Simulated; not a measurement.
# Formation energy of In_i in ZnIn₂S₄

An In interstitial, placed in a void with 4 neighbours (In_i) in ZnIn₂S₄ (Fd3̄m), in a supercell of 56 atoms. The total energies were computed with PBEsol. Formation energies are given with chemical potentials of the pure elements. For In this is the In-rich limit, where the defect costs the least; other conditions shift all charge states alike. The solid line is the lowest formation energy, dotted lines continue each charge state, and the slope is the charge.

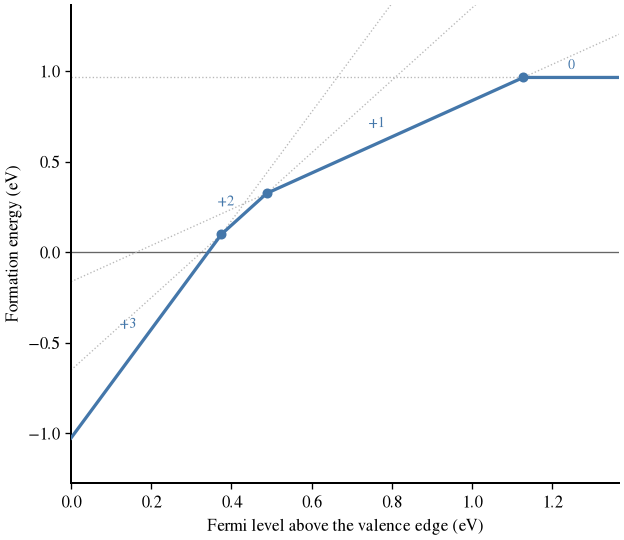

As the Fermi level rises through the gap, the lowest state goes +3 → +2 → +1 → 0. The transition levels are ε(+3/+2) = 0.38 eV, ε(+2/+1) = 0.49 eV and ε(+1/0) = 1.13 eV, counted from the valence edge. The range of +2 is narrower than the shift that the finite-size corrections give these levels, so it is uncertain. The formation energy is negative below about 0.3 eV; the crystal would take up the defect until the Fermi level leaves that range.

Charge states from +3 to 0 were run. Only this site was run; in some charge states another one may be lower. Charged states carry corrections for the periodic images and the potential's zero, of up to 1.94 eV. PBEsol gives a gap of 1.37 eV, probably less than the measured one, and it can misplace deep levels by several tenths of an eV. The host's structure is taken as given; whether ZnIn₂S₄ has it at room conditions isn't tested.

Wall times in the study that this comes from, which may hold more runs than are used here, all on 4 threads of Intel Xeon Platinum 8488C (Sapphire Rapids), shared host:

| run | level | formula | atoms | charge | k-mesh | cutoff | wall time |
| --- | --- | --- | --- | --- | --- | --- | --- |
| cell relaxation | PBEsol | ZnIn2S4 | 14 | 0 | 5×5×5 | 420 eV | 16 s |
| DFPT phonons | PBEsol | ZnIn2S4 | 14 | 0 | 4×4×4 | 420 eV | 2.8 min |
| relaxation of atoms | PBEsol, spin-polarised | Zn8In17S32 | 57 | 0 | 1×1×1 | 420 eV | 62 s |
| relaxation of atoms | PBEsol | Zn8In17S32 | 57 | +1 | 1×1×1 | 420 eV | 36 s |
| relaxation of atoms | PBEsol, spin-polarised | Zn8In17S32 | 57 | +2 | 1×1×1 | 420 eV | 56 s |
| relaxation of atoms | PBEsol | Zn8In17S32 | 57 | +3 | 1×1×1 | 420 eV | 28 s |
| relaxation of atoms | PBEsol | ZnIn2S4 | 56 | 0 | 1×1×1 | 420 eV | 16 s |
| SCF and fields at the nuclei, from a saved state | PBEsol, spin-polarised | Zn8In17S32 | 57 | 0 | 1×1×1 | 420 eV | 17 s |
| SCF, from a saved state | PBEsol | Zn8In17S32 | 57 | +1 | 1×1×1 | 420 eV | 5.7 s |
| SCF and fields at the nuclei, from a saved state | PBEsol, spin-polarised | Zn8In17S32 | 57 | +2 | 1×1×1 | 420 eV | 19 s |
| SCF, from a saved state | PBEsol | Zn8In17S32 | 57 | +3 | 1×1×1 | 420 eV | 6.2 s |
| SCF | PBEsol | ZnIn2S4 | 56 | 0 | 1×1×1 | 420 eV | 12 s |
| place-levels (post-processing) | PBEsol | Zn8In17S32 | 57 | 0 | – | – | 0.37 s |

Each time is that of one step. Some steps read the files of earlier runs, which need not all be listed here.
